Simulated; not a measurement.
## Collinear magnetic orders of LaNiO3

A self-consistent run ends on one state, which hangs on the start. Several orders of LaNiO3 are therefore started and their energies compared.

Program: an electronic-structure code. Level of theory: LDA with U = 6 eV on Ni d; plane-wave spin-polarised DFT, collinear, default PAW files, self-consistent single point. Results are calculated unless marked as measured.

## (1) The structure

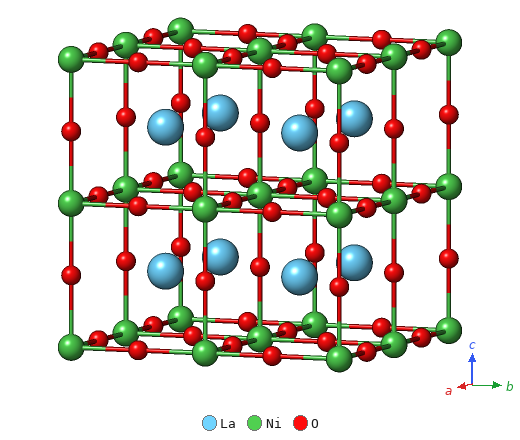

The cell as given, slightly off an axis (lanthanum blue, nickel green, oxygen red). 2×2×2 cells are drawn. Some periodic images of atoms are drawn too.

## (2) Run 1 (ferro +)

The first start has every moment pointing the same way.

File input.yaml:

```yaml
crystal:
  lattice:
    - [3.856999, 0.0, 0.0]
    - [0.0, 3.856999, 0.0]
    - [0.0, 0.0, 3.856999]
  atoms:
    - { symbol: La, position: [0.5, 0.5, 0.5] }
    - { symbol: Ni, position: [0.0, 0.0, 0.0], spin: 2.0 }
    - { symbol: O, position: [0.5, 0.0, 0.0] }
    - { symbol: O, position: [0.0, 0.5, 0.0] }
    - { symbol: O, position: [0.0, 0.0, 0.5] }
magnetization:
  spin_polarized: true
kpoints:
  mp_grid: { grid: [8, 8, 8] }
hamiltonian:
  xc: lda
  hubbard:
    sites: [{ species: Ni, l: d, u_eff: 6.0 }]
    projectors: ortho-atomic
scf:
  occupations: { method: fermi_dirac, width: 0.05 }
checkpoint:
  write: ground.run
  compress: false
  write_wavefunctions: false
  write_every: 100000
```

Started as:

```bash
> dft run input.yaml --threads 4 --pin off --max-ram 8192MiB --backend cpu --events-out ev --progress --plain --runs-dir out
```

Numbers of over 12 decimals in the logs are rounded to 6 here.

Output:

```text
Engine: dft, x86_64-unknown-linux-gnu
Pseudopotentials: kind: paw
Pseudopotential: La, paw, valence charge 11, recommended cutoff 420 eV (normal), La.paw
Pseudopotential: Ni, paw, valence charge 18, recommended cutoff 420 eV (normal), Ni.paw
Pseudopotential: O, paw, valence charge 6, recommended cutoff 420 eV (normal), O.paw
Functional definition: SPW92
  exchange = slater_x
  correlation = pw_c
Crystal: 5 atoms, lattice volume = 57.378 Å³
Basis set: ecut = 420 eV, 1141 PW (Γ)
Bands: 30, of which v1, the nominal top of the filled ones, is band 24 counted from 1 (23 counted from 0)
Symmetry: 48 space group operations
Space group: Pm-3m (ITA 221), of the structure as read, at distance tolerance 3.9e-5 Å
Magnetic group: BNS 221.92 (UNI 1594), of the structure as read, at distance tolerance 3.9e-5 Å
k-points: 35 of 512
Non-local potential: La, projectors of the file, l = 0: 3, l = 1: 2, l = 2: 2, l = 3: 3
Non-local potential: Ni, projectors of the file, l = 0: 3, l = 1: 2, l = 2: 3, l = 3: 1
Non-local potential: O, projectors of the file, l = 0: 2, l = 1: 2, l = 2: 1
PAW form: soft (Blöchl's): semilocal exchange-correlation on the pseudo side does not see the compensation charge
PAW frozen core: La, regenerated for the run's functional, and the local potential with it (the file was generated under x = pbe(κ = 0.804, μ = 0.219515), c = pbe(β = 0.066725))
PAW frozen core: Ni, regenerated for the run's functional, and the local potential with it (the file was generated under x = pbe(κ = 0.804, μ = 0.219515), c = pbe(β = 0.066725))
PAW frozen core: O, regenerated for the run's functional, and the local potential with it (the file was generated under x = pbe(κ = 0.804, μ = 0.219515), c = pbe(β = 0.066725))
PAW one-centre angular grid: La, 590 points (default); XC on 64 Gauss nodes
PAW one-centre angular grid: Ni, 590 points (default); XC on 64 Gauss nodes
PAW one-centre angular grid: O, 110 points (default); XC on 64 Gauss nodes
Initial density: superposition of atomic densities (chi_scale 0.1, normalization cell, long waves kept (reshape's long-wave potential 0.00 eV rms))
Starting moments: Σ|m| = 2 μB on 1 of 5 sites
Initial wavefunctions: pseudopotential atomic-orbital guess
Functional: x = slater, c = lda
SCF iter   1: F=—  HF=-13517.018358 eV  |F-HF|=—  |Δ(HF+E_count)|=         —  Δρ=1.95e-1 (↑6.29e-2 ↓1.95e-1)  dr2=2.24e1  dr2_m=4.24e0  M=0.469 μB ∫|m|=0.506 μB  β_m=0.30  ethr=3.10e-3  ⟨swp⟩=4.1  Hψ=7253  notcnv=0
preconditioner: auto → Kerker (q_TF=auto, 2.639 Å⁻¹)  [metal: Δε(μ)=0.008 eV  Ē_g=9.634 eV  σ=0.050 eV  W_gap=0.04  n_scr=18 (ndim 8)  ℏωp=29.8 eV  f_vac=0.000  D(μ)=2.43/eV (n_scr^D=18)]
spin=Collinear: Kerker preconditioning applied to the charge; magnetization (m = ρ↑ − ρ↓) channel mixes plain (no charge-response kernel on spin).
SCF iter   2: F=—  HF=-13515.350993 eV  |F-HF|=—  |Δ(HF+E_count)|=    1.67e0  Δρ=5.48e-2 (↑5.48e-2 ↓4.43e-2)  dr2=1.78e0  dr2_m=2.49e-1  M=1.126 μB ∫|m|=1.236 μB  β_m=0.30  ethr=3.10e-3  ⟨swp⟩=3.3  Hψ=5124  notcnv=0  defer=64
SCF iter   3: F=—  HF=-13515.610419 eV  |F-HF|=—  |Δ(HF+E_count)|=   2.59e-1  Δρ=3.33e-2 (↑2.97e-2 ↓3.33e-2)  dr2=3.13e-1  dr2_m=2.45e-1  M=0.955 μB ∫|m|=1.135 μB  β_m=0.30  ethr=3.10e-3  ⟨swp⟩=2.7  Hψ=4529  notcnv=0  defer=77
SCF iter   4: F=—  HF=-13515.914808 eV  |F-HF|=—  |Δ(HF+E_count)|=   3.04e-1  Δρ=2.11e-2 (↑9.12e-3 ↓2.11e-2)  dr2=8.94e-2  dr2_m=1.00e-1  M=0.970 μB ∫|m|=1.158 μB  β_m=1.00  ethr=6.65e-4  ⟨swp⟩=2.8  Hψ=4715  notcnv=0  defer=92
SCF iter   5: F=—  HF=-13516.078606 eV  |F-HF|=—  |Δ(HF+E_count)|=   1.64e-1  Δρ=1.35e-2 (↑3.94e-3 ↓1.35e-2)  dr2=1.35e-1  dr2_m=1.38e-2  M=1.000 μB ∫|m|=1.259 μB  β_m=1.00  ethr=1.90e-4  ⟨swp⟩=2.8  Hψ=4269  notcnv=0  defer=95
SCF iter   6: F=—  HF=-13516.193235 eV  |F-HF|=—  |Δ(HF+E_count)|=   1.15e-1  Δρ=4.61e-3 (↑2.48e-3 ↓4.61e-3)  dr2=2.63e-2  dr2_m=1.41e-3  M=1.000 μB ∫|m|=1.296 μB  β_m=1.00  ethr=1.90e-4  ⟨swp⟩=2.3  Hψ=3562  notcnv=0  defer=92
SCF iter   7: F=—  HF=-13516.250041 eV  |F-HF|=—  |Δ(HF+E_count)|=   5.68e-2  Δρ=4.93e-3 (↑4.93e-3 ↓3.59e-3)  dr2=2.23e-2  dr2_m=2.77e-4  M=1.000 μB ∫|m|=1.312 μB  β_m=0.30  ethr=5.61e-5  ⟨swp⟩=2.1  Hψ=3573  notcnv=0  defer=101
Mixer restart at iter 7: flushing history
spin-set hold released at iteration 7 (site moments contracting): the magnetisation degrees of freedom join the quasi-Newton model from the next iteration; the mixer history was flushed
SCF iter   8: F=—  HF=-13516.279286 eV  |F-HF|=—  |Δ(HF+E_count)|=   2.92e-2  Δρ=2.78e-3 (↑1.29e-3 ↓2.78e-3)  dr2=2.99e-3  dr2_m=1.92e-3  M=1.000 μB ∫|m|=1.351 μB  β_m=0.50  ethr=4.74e-5  ⟨swp⟩=2.2  Hψ=3337  notcnv=0  defer=99
SCF iter   9: F=—  HF=-13516.308659 eV  |F-HF|=—  |Δ(HF+E_count)|=   2.94e-2  Δρ=3.06e-3 (↑2.24e-3 ↓3.06e-3)  dr2=2.10e-3  dr2_m=3.46e-3  M=1.000 μB ∫|m|=1.392 μB  β_m=0.75  ethr=6.37e-6  ⟨swp⟩=2.1  Hψ=3761  notcnv=0  defer=99
[...]
SCF iter  15: F=—  HF=-13516.327468 eV  |F-HF|=—  |Δ(HF+E_count)|=   6.65e-6  Δρ=6.74e-5 (↑6.74e-5 ↓3.43e-5)  dr2=5.08e-6  dr2_m=3.66e-7  M=1.000 μB ∫|m|=1.511 μB  β_m=0.87  ethr=6.37e-8  ⟨swp⟩=2.2  Hψ=3294  notcnv=0  defer=102
SCF iter  16: F=—  HF=-13516.327467 eV  |F-HF|=—  |Δ(HF+E_count)|=         —  Δρ=7.95e-6 (↑6.93e-6 ↓7.95e-6)  dr2=1.31e-7  dr2_m=8.00e-9  M=1.000 μB ∫|m|=1.511 μB  β_m=1.00  ethr=1.08e-8  ⟨swp⟩=2.0  Hψ=3006  notcnv=0  defer=102
Mixer restart at iter 16: flushing history
SCF iter  17: F=—  HF=-13515.127030 eV  |F-HF|=—  |Δ(HF+E_count)|=         —  Δρ=7.78e-2 (↑1.00e-2 ↓7.78e-2)  dr2=2.45e0  dr2_m=8.91e-1  M=0.622 μB ∫|m|=0.766 μB  ethr=1.06e-4  ⟨swp⟩=2.0  Hψ=3160  notcnv=0  defer=92
Mixer restart at iter 17: flushing history
SCF iter  18: F=—  HF=-13516.327467 eV  |F-HF|=—  |Δ(HF+E_count)|=         —  Δρ=7.41e-6 (↑7.09e-6 ↓7.41e-6)  dr2=1.32e-7  dr2_m=7.05e-9  M=1.000 μB ∫|m|=1.511 μB  β_m=0.87  ethr=2.79e-10  ⟨swp⟩=9.1  Hψ=8825  notcnv=0  defer=74
SCF iter  19: F=—  HF=-13516.327467 eV  |F-HF|=—  |Δ(HF+E_count)|=   2.15e-9  Δρ=9.83e-6 (↑9.83e-6 ↓8.85e-6)  dr2=1.56e-7  dr2_m=6.18e-10  M=1.000 μB ∫|m|=1.511 μB  β_m=0.81  ethr=2.79e-10  ⟨swp⟩=2.1  Hψ=4146  notcnv=0  defer=73
iter 20 met the thresholds in force, and the SCF goes on: an eigenvalue changes by 1.24 meV, over its tolerance of 0.50 meV (output.eigenvalues, Limitations)
SCF iter  20: F=-13516.327467 eV  HF=-13516.327467 eV  |F-HF|=7.43e-8  |Δ(HF+E_count)|=   1.23e-8  Δρ=7.44e-6 (↑6.42e-6 ↓7.44e-6)  dr2=7.19e-8  dr2_m=8.37e-10  M=1.000 μB ∫|m|=1.511 μB  β_m=0.68  ethr=2.13e-10  ⟨swp⟩=1.8  Hψ=6017  notcnv=0
SCF iter  21: F=-13516.327467 eV  HF=-13516.327467 eV  |F-HF|=4.65e-9  |Δ(HF+E_count)|=   1.88e-8  Δρ=2.44e-6 (↑1.67e-6 ↓2.44e-6)  dr2=6.56e-9  dr2_m=9.74e-11  M=1.000 μB ∫|m|=1.511 μB  ethr=1.53e-10  ⟨swp⟩=1.2  Hψ=5181  notcnv=0
SCF 1 converged in 21 iterations: F = -13516.327467 eV  dr2 = 6.56e-9
  greatest PAW one-centre occupation: 1.002 electrons in one spin orbital (limit 2), on the Ni atom at site 1 (counted from 0), in its partial waves of l = 1
SCF converged after 21 iterations
an eigenvalue changed by more than its tolerance at an iteration that met the thresholds in force, so the SCF went on 1 time: the last check found none over its tolerance
Magnetization: 1.0000 μB (24.0000 up, 23.0000 down)
Absolute magnetization: 1.5117 μB (∫|ρ↑−ρ↓|, with the PAW one-centre terms)
Spin contamination: 0.1745 ħ² per cell (⟨S²⟩ above its minimum at these occupations)
Per-site moments (μB) at R_I (Å): [(0.00402616, 1.125015), (1.188337, 0.79550604375), (-0.077699, 0.79550604375), (-0.077699, 0.79550604375), (-0.077699, 0.79550604375)]
Free energy (F): -13516.327467 eV
Harris-Foulkes:  -13516.327467 eV  (|F-HF|=4.65e-9)
Internal energy: -13516.322982 eV  (E = F + TS)
E sigma→0 (E₀):  -13516.325224 eV
Entropy (-TS):   -0.004485 eV (-0.897 meV/atom)
Fermi energy:    12.218031 eV
--- Per-component energies (eV) ---
  E_band       = -348.743705
  E_kinetic    = 987.785832
  E_local      = -5841.629368  (includes V_loc(G=0)·N_el)
  E_nonlocal   = 886.626819
  E_hartree    = 2433.753843
  E_xc         = -439.672247
  E_vxc        = -535.603473  (∫ρ·V_xc dr)
  E_hubbard    = 1.941275  (on-site DFT+U / exact-exchange correction)
  E_vhub       = -21.003072  (the Hubbard potential's part of the band-sum identity)
  E_paw        = -7242.978745  (= ΣΔE_a)
  E_vpaw       = -692.433606  (= ΣTr[D̂ρ^β])
  E_aug_tail   = 0.007555  (compensation charges beyond the density's cutoff)
  E_ewald      = -4303.205546
  E_core_change = 1.047601  (= ΣΔE_core)
  E_smearing   = -0.004485  (= −TS)
  E_closure    = -0.000000  (closes the sum)
  Σ components = -13516.327467   (vs F -13516.327467, Δ=0.00e0)
Occupation matrices written to <dir>
```

The job ended after 2.5 s (4 threads of AMD EPYC 9R45, shared host; peak memory 0.56 GiB; 6.8 s of CPU time).

Site moment by atom:

```
atom  site moment (μB)
 La1              0.00
 Ni2              1.19
  O3             -0.08
  O4             -0.08
  O5             -0.08
```

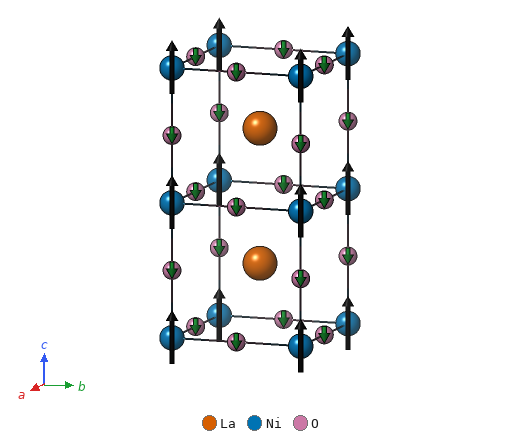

Site moment as arrows, the longest 1.19 μB. Up and down stand for the sign. Arrows give size and sign along the axis of quantisation, drawn up and down the page. Each arrow also spans its atom, so small moments look longer than they are. The two directions have two colours. 1×1×2 cells are drawn. Some periodic images of atoms are drawn too.

The run ends ferromagnetic, with moments up to 1.19 μB.

## (3) Start 2: antiferro q=(1/2,1/2,1/2) +−

Wavevectors q are in fractions of the reciprocal vectors of the first cell as typed.

Now an order with opposed moments, at the same cutoff and smearing.

To compare like with like, the orbital state of the lowest run so far is carried over.

This order needs a doubled cell of 10 atoms.

File input.yaml:

```yaml
crystal:
  lattice:
    - [7.713998, 0.0, 0.0]
    - [3.856999, 3.856999, 0.0]
    - [3.856999, 0.0, 3.856999]
  atoms:
    - { symbol: La, position: [0.75, 0.5, 0.5] }
    - { symbol: La, position: [0.25, 0.5, 0.5] }
    - { symbol: Ni, position: [0.0, 0.0, 0.0], spin: 2.0 }
    - { symbol: Ni, position: [0.5, 0.0, 0.0], spin: -2.0 }
    - { symbol: O, position: [0.25, 0.0, 0.0] }
    - { symbol: O, position: [0.75, 0.0, 0.0] }
    - { symbol: O, position: [0.75, 0.5, 0.0] }
    - { symbol: O, position: [0.25, 0.5, 0.0] }
    - { symbol: O, position: [0.75, 0.0, 0.5] }
    - { symbol: O, position: [0.25, 0.0, 0.5] }
magnetization:
  spin_polarized: true
kpoints:
  mp_grid: { grid: [4, 8, 8] }
hamiltonian:
  xc: lda
  hubbard:
    occupation_matrices:
      a1_more:
        matrix:
          - [0.8777, 0.0, 0.0, 0.0, 0.0]
          - [0.0, 0.9963, 0.0, 0.0, 0.0]
          - [0.0, 0.0, 0.9963, 0.0, 0.0]
          - [0.0, 0.0, 0.0, 0.8777, 0.0]
          - [0.0, 0.0, 0.0, 0.0, 0.9963]
      a1_less:
        matrix:
          - [0.2832, 0.0, 0.0, 0.0, 0.0]
          - [0.0, 0.9948, 0.0, 0.0, 0.0]
          - [0.0, 0.0, 0.9948, 0.0, 0.0]
          - [0.0, 0.0, 0.0, 0.2832, 0.0]
          - [0.0, 0.0, 0.0, 0.0, 0.9948]
    sites:
      - { site: 2, l: d, u_eff: 6.0, starting_ns: [{ spin: up, occupation_matrix: a1_more }, { spin: down, occupation_matrix: a1_less }] }
      - { site: 3, l: d, u_eff: 6.0, starting_ns: [{ spin: up, occupation_matrix: a1_less }, { spin: down, occupation_matrix: a1_more }] }
    projectors: ortho-atomic
scf:
  occupations: { method: fermi_dirac, width: 0.05 }
  lower_state_search: "off"
checkpoint:
  write: ground.run
  compress: false
  write_wavefunctions: false
  write_every: 100000
```

Output:

```text
[...]
Crystal: 10 atoms, lattice volume = 114.757 Å³
Basis set: ecut = 420 eV, 2229 PW (Γ)
Bands: 59, of which v1, the nominal top of the filled ones, is band 47 counted from 1 (46 counted from 0)
Symmetry: 48 space group operations
[...]
k-points: 19 of 256
[...]
Starting moments: Σ|m| = 4 μB on 2 of 10 sites
Starting magnetic order: antiferromagnet; a translation exchanges its spin sublattices: spin-degenerate at every k-point
[...]
SCF iter   1: F=—  HF=-27035.355449 eV  |F-HF|=—  |Δ(HF+E_count)|=         —  Δρ=1.08e-1 (↑1.08e-1 ↓1.08e-1)  dr2=2.76e1  dr2_m=3.72e0  M=0.000 μB ∫|m|=2.014 μB  β_m=0.30  ethr=3.10e-3  ⟨swp⟩=4.1  Hψ=3533  notcnv=0
[...]
SCF iter  15: F=-27031.930767 eV  HF=-27031.930767 eV  |F-HF|=3.33e-9  |Δ(HF+E_count)|=   1.15e-7  Δρ=2.32e-6 (↑2.32e-6 ↓2.32e-6)  dr2=6.04e-9  dr2_m=4.50e-9  M=0.000 μB ∫|m|=2.002 μB  ethr=1.06e-10  ⟨swp⟩=2.2  Hψ=3070  notcnv=0
SCF 1 converged in 15 iterations: F = -27031.930767 eV  dr2 = 6.04e-9
[...]
SCF converged after 15 iterations
Magnetization: 0.0000 μB (47.0000 up, 47.0000 down)
Absolute magnetization: 2.0025 μB (∫|ρ↑−ρ↓|, with the PAW one-centre terms)
[...]
Per-site moments (μB) at R_I (Å): [(1.1760064165450557e-16, 1.125015), (-1.0585777464928132e-16, 1.125015), (0.898538, 0.79550604375), (-0.898538, 0.79550604375), (4.3498876366108647e-16, 0.79550604375), (-2.8785219881103637e-16, 0.79550604375), (-2.554927490976392e-17, 0.79550604375), (2.97994690801847e-17, 0.79550604375), (-7.604966177854793e-17, 0.79550604375), (7.848737022333838e-17, 0.79550604375)]
Free energy (F): -27031.930767 eV
[...]
Internal energy: -27031.889567 eV  (E = F + TS)
E sigma→0 (E₀):  -27031.910167 eV
Entropy (-TS):   -0.041200 eV (-4.120 meV/atom)
Fermi energy:    12.075085 eV
[...]
--- Specified on-site occupations, and those of the state reported ---
  electrons in the specified blocks: 16.5902 specified, 16.7844 found
  site 2 (l=d) ↓: largest change of an orbital's occupation 0.1021; electrons 3.5508 specified, 3.7504 found; spectral distance 0.1444
  site 3 (l=d) ↑: largest change of an orbital's occupation 0.1021; electrons 3.5508 specified, 3.7504 found; spectral distance 0.1444
[...]
Occupation matrices written to <dir>
```

Elapsed: 1.4 s, on 4 threads; peak memory 0.76 GiB.

Site moment by atom:

```
atom  site moment (μB)
 La1             0.000
 La2             0.000
 Ni3             0.899
 Ni4            -0.899
  O5             0.000
  O6             0.000
  O7             0.000
  O8             0.000
  O9             0.000
 O10             0.000
```

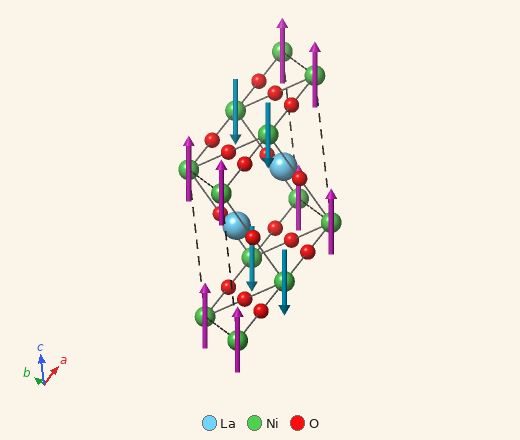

Site moment as arrows, the longest 0.899 μB. Up and down stand for the sign. Arrows give size and sign along the axis of quantisation, drawn up and down the page. The two directions have two colours. Some periodic images of atoms are drawn too.

The run ends antiferromagnetic, with moments up to 0.899 μB, 72.4 meV an atom above the first run in free energy.

## (4) Order 3, typed as antiferro q=(0,1/2,1/2) +−

A self-consistent run from these starting moments shows which magnetic state they lead to.

The shells start from the occupation matrices of the lowest run so far, in the hope that the orders share one orbital state.

This order needs a doubled cell of 10 atoms.

This run holds the same structure in another cell (a 7.714 → 3.857 Å, b 5.455 → 7.714 Å, α 60.0 → 45.0°, β 45.0 → 90.0°, γ 45.0 → 90.0°).

input.yaml, the sections that differ from step 3:

```yaml
crystal:
  lattice:
    - [3.856999, 0.0, 0.0]
    - [0.0, 7.713998, 0.0]
    - [0.0, 3.856999, 3.856999]
  atoms:
    - { symbol: La, position: [0.5, 0.0, 0.5] }
    - { symbol: La, position: [0.5, 0.5, 0.5] }
    - { symbol: Ni, position: [0.0, 0.0, 0.0], spin: 2.0 }
    - { symbol: Ni, position: [0.0, 0.5, 0.0], spin: -2.0 }
    - { symbol: O, position: [0.5, 0.0, 0.0] }
    - { symbol: O, position: [0.5, 0.5, 0.0] }
    - { symbol: O, position: [0.0, 0.25, 0.0] }
    - { symbol: O, position: [0.0, 0.75, 0.0] }
    - { symbol: O, position: [0.0, 0.75, 0.5] }
    - { symbol: O, position: [0.0, 0.25, 0.5] }
kpoints:
  mp_grid: { grid: [8, 4, 8] }
# magnetization, hamiltonian, scf, checkpoint: as in step 3
```

Output:

```text
[...]
Crystal: 10 atoms, lattice volume = 114.757 Å³
Basis set: ecut = 420 eV, 2273 PW (Γ)
Bands: 59, of which v1, the nominal top of the filled ones, is band 47 counted from 1 (46 counted from 0)
Symmetry: 16 space group operations
[...]
k-points: 45 of 256
[...]
Starting moments: Σ|m| = 4 μB on 2 of 10 sites
[...]
Free energy (F): -27032.222732 eV
[...]
Internal energy: -27032.202025 eV  (E = F + TS)
E sigma→0 (E₀):  -27032.212378 eV
Entropy (-TS):   -0.020707 eV (-2.071 meV/atom)
Fermi energy:    12.051196 eV
[...]
--- Specified on-site occupations, and those of the state reported ---
  electrons in the specified blocks: 16.5902 specified, 16.7140 found
[...]
Occupation matrices written to <dir>
[key lines of the parts left out:]
SCF converged after 23 iterations
Magnetization: 0.0000 μB (47.0000 up, 47.0000 down)
```

Elapsed: 4.3 s, on 4 threads; peak memory 0.94 GiB.

[end of part 1 of 2]

[Logs and program files are shortened in this print: banners, set-up blocks, solver, clock and traceback lines can be left out without a mark of their own.]

[Logs are printed without paths, hosts, clocks, repeated set-up lines and the standing remarks that a program may print on its own settings, such as how far it seeks lower states.]

[Hosts, paths, dates, database ids (printed as entryN), source tags and the programs' standing remarks are cut or masked in the printed files.]

[Where a cell is said to come from a database of computed structures, the database is the Materials Project.]
